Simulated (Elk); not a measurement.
# Electron bands of CuAgO₂

CuAgO₂ (space group R3̄m, No. 166), with a = 3.039 Å and c = 18.590 Å. These bands were calculated in Elk with the LDA functional (8 × 8 × 8 k-points). Zero is the Fermi level.

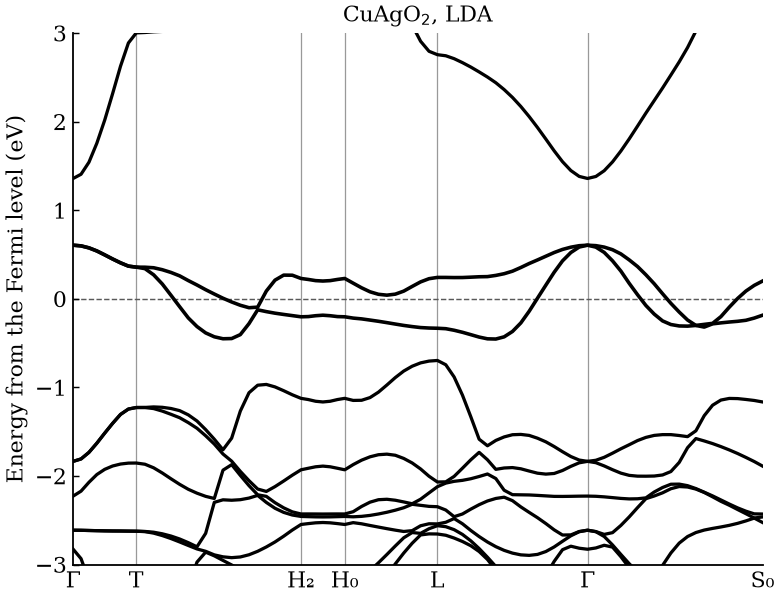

There is no gap: two bands pass through the Fermi level on the path. The lowest of them runs from −0.45 eV between L and Γ (about 39 % of the way from L) to 0.61 eV at Γ. Another, higher up, runs from −0.30 eV between S₀ and Γ (about 38 % of the way from S₀) to 0.61 eV at Γ. The run leaves out spin–orbit coupling, which splits some of these bands by up to a few tenths of an eV.

Run time: 16 s on 2 threads of Arm Neoverse V2, shared host (Elk, LDA, LAPW, CuAgO2, 4 atoms, k-mesh 8×8×8).
